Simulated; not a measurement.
# Al3Ni2: the cost of one run

Computed with an electronic-structure code (DFT PBE, scalar-relativistic, plane waves, PAW, unless a step's input says otherwise).

1 further run of the same task is left out (set aside as unsound or not needed).

## (1) The system as given

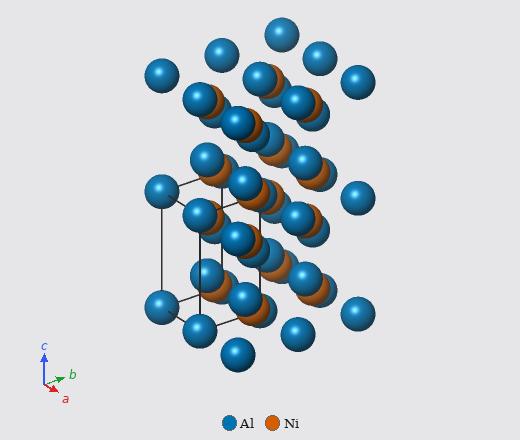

Start, viewed slightly off an axis; aluminium blue, nickel orange. 2×2×2 cells are drawn. Atoms on the faces are drawn again on the opposite ones.

As a file:

```cif
data_structure
_symmetry_space_group_name_H-M 'P 1'
_symmetry_Int_Tables_number 1
_cell_length_a 4.0427
_cell_length_b 4.0427
_cell_length_c 4.9054
_cell_angle_alpha 90.000
_cell_angle_beta 90.000
_cell_angle_gamma 120.000
_cell_volume 69.43
loop_
_atom_site_label
_atom_site_type_symbol
_atom_site_fract_x
_atom_site_fract_y
_atom_site_fract_z
_atom_site_occupancy
Al1 Al 0.00000 0.00000 0.00000 1
Al2 Al 0.33333 0.66667 0.64762 1
Al3 Al 0.66667 0.33333 0.35238 1
Ni1 Ni 0.33333 0.66667 0.14658 1
Ni2 Ni 0.66667 0.33333 0.85342 1
```

It goes back to an entry of the Materials Project, which need not be the stable form.

It is the result of an earlier relaxation at this level (volume 13.89 Å³/atom; gap on the mesh: none (metal)).

## (2) Zero of energy

Reference values: F = -13295.0168 eV; pressure 0.05 GPa; largest force 0.009 eV/Å; gap on the mesh none (metal). It was computed beforehand with the settings of the runs below.

## (3) Setting up a one-atom displacement scan

Atom 1 (Al) is moved by x along the Cartesian unit vector (0.707, -0.707, 0.000); the cell and all other atoms stay fixed. Forces below are components along that vector, summed over the moved atoms. In a periodic cell its images move with it.

## (4) x = -0.450 Å

The input, input.yaml:

```yaml
crystal:
  lattice:
    - [4.0427421002, 0.0, 0.0]
    - [-2.0213710501, 3.5011173598, 0.0]
    - [0.0, 0.0, 4.9053659425]
  atoms:
    - { symbol: Al, position: [-0.0332661143, 0.0908847145, 0.0] }
    - { symbol: Al, position: [0.3333333333, 0.6666666667, 0.647616102] }
    - { symbol: Al, position: [0.6666666667, 0.3333333333, 0.352383898] }
    - { symbol: Ni, position: [0.3333333333, 0.6666666667, 0.1465844826] }
    - { symbol: Ni, position: [0.6666666667, 0.3333333333, 0.8534155174] }
basis:
  ecutwfc: 420
kpoints:
  mp_grid: { grid: [15, 15, 10] }
hamiltonian:
  xc: pbe
scf:
  occupations: { method: gaussian, width: 0.15 }
output:
  forces: true
  stress: true
  eigenvalues: true
```

Q: Estimate wall time and peak memory on 1 thread of an Arm CPU, shared host.

About 3.6 min, with a peak of 1.7 GiB.
